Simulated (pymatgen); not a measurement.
# Two forms of AlNi₃ told apart by their powder lines

AlNi₃ is shown here in two structures: cubic Pm3̄m with a = 3.523 Å, and cubic Fm3̄m with a = 5.604 Å; both cells were computed by DFT. Both patterns are computed, not measured: kinematic X-ray intensities for Cu Kα₁ radiation (1.5406 Å) from 0° to 150°, with B factors of 0.5 to 0.8 Å² and neutral spherical atoms. Lines under 2 % of the strongest are left out.

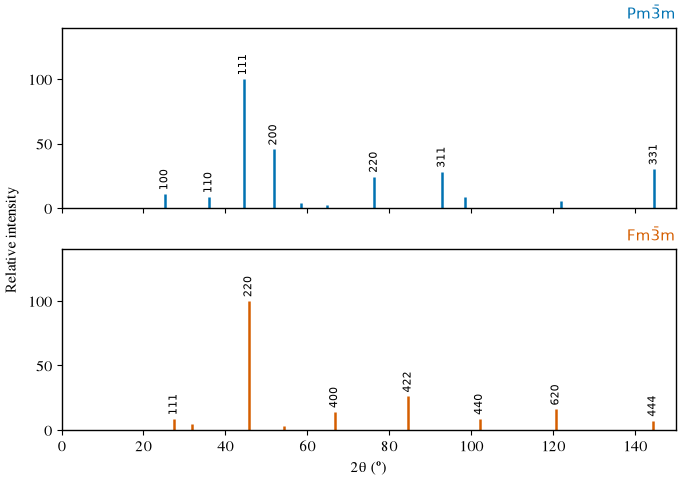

A line at 44.51° (100 %) points to Pm3̄m: Fm3̄m has none within 0.6° of it. A line at 45.76° (100 %) points to Fm3̄m: Pm3̄m has none within 0.6° of it. Both take about 10.9 Å³ an atom, so the density would hardly tell them apart. The simulation doesn't tell which of the two is stable.

Wall times of the underlying runs (pymatgen, X-ray powder pattern, AlNi3): 2 runs, 4 to 5.7 s each, on 1 thread of AMD EPYC 7R43 (Zen 3), shared host.
